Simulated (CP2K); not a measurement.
# Energy of La along an even scaling of the cell

System: La (1 atom in the cell).
Method: Kohn-Sham DFT of a periodic cell, r2SCAN, GTH-SCAN with UZH-TZVP basis, no spin polarisation (CP2K 2026.2).

The 6 runs differ only in the geometry, by an even scaling of the cell at fixed fractional positions. The structure derives from a Materials Project entry.

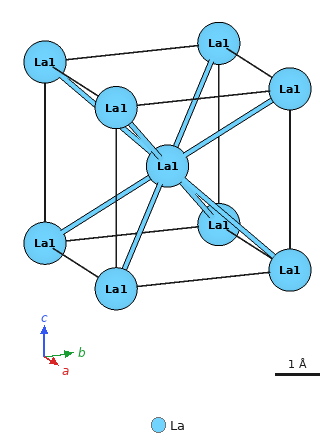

Figure 1. The structure of run 4 (ball-and-stick view of the cell 2 times as large as that of the calculation, set on its symmetry axes, seen slightly off an axis; atoms are numbered from 1 in the order of the input). An atom can appear more than once, as a periodic image.

## Input of run 4
```
&GLOBAL
  PROJECT la_eos
  RUN_TYPE ENERGY_FORCE
  PRINT_LEVEL LOW
&END GLOBAL
&FORCE_EVAL
  METHOD QS
  STRESS_TENSOR ANALYTICAL
  &DFT
    BASIS_SET_FILE_NAME BASIS_MOLOPT_UCL
    POTENTIAL_FILE_NAME POTENTIAL_UZH
    WFN_RESTART_FILE_NAME previous-RESTART.kp
    &MGRID
      CUTOFF 675
      REL_CUTOFF 60
      NGRIDS 5
    &END MGRID
    &QS
      METHOD GPW
      EPS_DEFAULT 1.0E-10
    &END QS
    &KPOINTS
      SCHEME MONKHORST-PACK 9 9 9
      GAMMA_CENTERED T
      SYMMETRY T
      SYMMETRY_BACKEND SPGLIB
    &END KPOINTS
    &SCF
      SCF_GUESS RESTART
      EPS_SCF 1.0E-6
      MAX_SCF 100
      ADDED_MOS 13
      CHOLESKY OFF
      EPS_EIGVAL 1.0E-7
      &DIAGONALIZATION ON
        ALGORITHM STANDARD
      &END DIAGONALIZATION
      &MIXING ON
        METHOD BROYDEN_MIXING
        ALPHA 0.4
        BETA 1.5
        NBUFFER 8
      &END MIXING
      &SMEAR ON
        METHOD FERMI_DIRAC
        ELECTRONIC_TEMPERATURE [K] 580.226
      &END SMEAR
    &END SCF
    &XC
      &XC_FUNCTIONAL
        &MGGA_X_R2SCAN
        &END MGGA_X_R2SCAN
        &MGGA_C_R2SCAN
        &END MGGA_C_R2SCAN
      &END XC_FUNCTIONAL
    &END XC
    &PRINT
      &KPOINTS ON
      &END KPOINTS
      &MULLIKEN ON
      &END MULLIKEN
      &MO ON
        ENERGIES T
        OCCUPATION_NUMBERS T
        &EACH
          QS_SCF 0
        &END EACH
        ADD_LAST NUMERIC
      &END MO
    &END PRINT
  &END DFT
  &SUBSYS
    &CELL
      A 3.7029455106 0.0000000000 0.0000000000
      B -1.2343151702 3.4911705079 0.0000000000
      C -1.2343151702 -1.7455852539 3.0234423488
      PERIODIC XYZ
    &END CELL
    &COORD
      SCALED
      La  0.0000000000 0.0000000000 0.0000000000
    &END COORD
    &KIND La
      BASIS_SET TZVP-MOLOPT-SR-GTH-q11
      POTENTIAL GTH-SCAN-q11
    &END KIND
    &PRINT
      &ATOMIC_COORDINATES ON
      &END ATOMIC_COORDINATES
      &CELL ON
      &END CELL
    &END PRINT
  &END SUBSYS
  &PRINT
    &FORCES ON
    &END FORCES
    &STRESS_TENSOR ON
    &END STRESS_TENSOR
  &END PRINT
&END FORCE_EVAL
```

Command:
```bash
OMP_NUM_THREADS=1 cp2k.psmp -i la_eos.inp -o la_eos.out
```

Lattice vectors (Å) and fractional positions of run 4:
```
   3.702946    0.000000    0.000000
  -1.234315    3.491171    0.000000
  -1.234315   -1.745585    3.023442
La  0.000000  0.000000  0.000000
```

Run 2 differs from it as follows:
```diff
-      A 3.7029455106 0.0000000000 0.0000000000
-      B -1.2343151702 3.4911705079 0.0000000000
-      C -1.2343151702 -1.7455852539 3.0234423488
+      A 3.6288666418 0.0000000000 0.0000000000
+      B -1.2096222140 3.4213282805 0.0000000000
+      C -1.2096222140 -1.7106641402 2.9629572056
```

## Results, with one run withheld

```tsv
run	volume per atom (Å³)	free energy per atom, from the lowest run given (meV)	pressure (GPa)
1	36.020	19.53	2.13
2	36.787	?	?
3	37.553	4.70	1.00
4	39.086	0.00	0.00
5	39.852	1.08	−0.45
6	40.619	4.29	−0.89
```

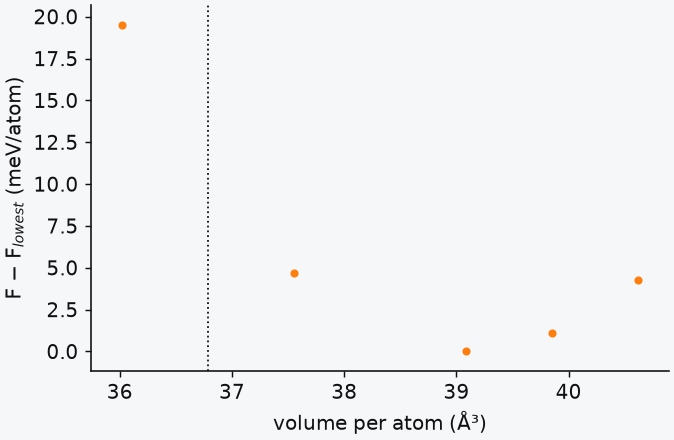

Figure 2. Free energy per atom of the runs given; the dotted line marks run 2.

Fit the runs given and predict run 2.

A cubic polynomial in V^(−2/3) (the Birch–Murnaghan form), fitted to the 5 runs given, misses them by under 0.01 meV per atom. With x = V^(−2/3) − 0.08760 Å⁻², it reads F = 0.52248 + 1342.5 x + 8.4934e+05 x² − 9.6775e+06 x³ (meV per atom). At run 2 it gives 10.77 meV per atom, and the run itself gives 10.77. The slope of the fit gives a pressure −dF/dV of 1.54 GPa there, and the run prints 1.54 GPa. The fit has its minimum at 39.090 Å³ per atom, where V d²F/dV² gives 23.9 GPa: the bulk modulus at this level, since symmetry fixes the shape and the positions.

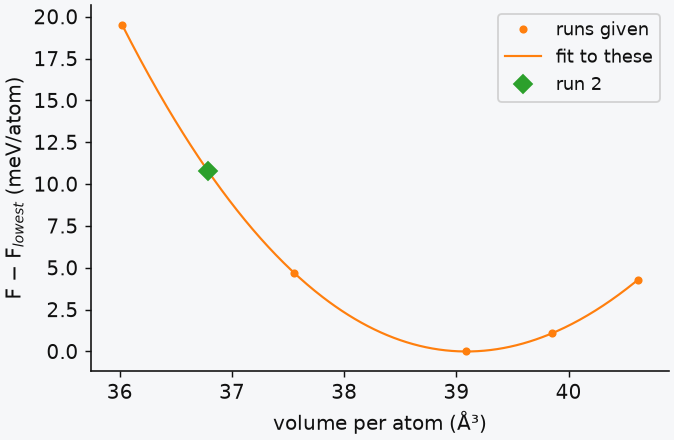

Figure 3. The fit and the withheld run.

## Some lines of the output (run 2)
```
[...]
 CELL| Volume [angstrom^3]:                                            36.786726
 CELL_REF| Volume [angstrom^3]:                                        36.786726
                        Smear method:                                FERMI_DIRAC
  Step     Update method      Time    Convergence         Total energy    Change
  Fermi energy:                                                 0.34045641823437
  Total energy:                                               -31.66848688894687
  Total energy (extrapolated to T->0):                        -31.66803330444106
 MO| E(Fermi):            0.340456 a.u.          9.264290 eV
 MO| Band gap:            0.233495 a.u.          6.353709 eV
```

Time and hardware: 6 timed runs behind this (r2SCAN single point) took 2.9 to 3.2 min of wall time each (median 3.1 min), on one thread of Arm Neoverse V2. The hosts were shared with other jobs, which can slow a run.
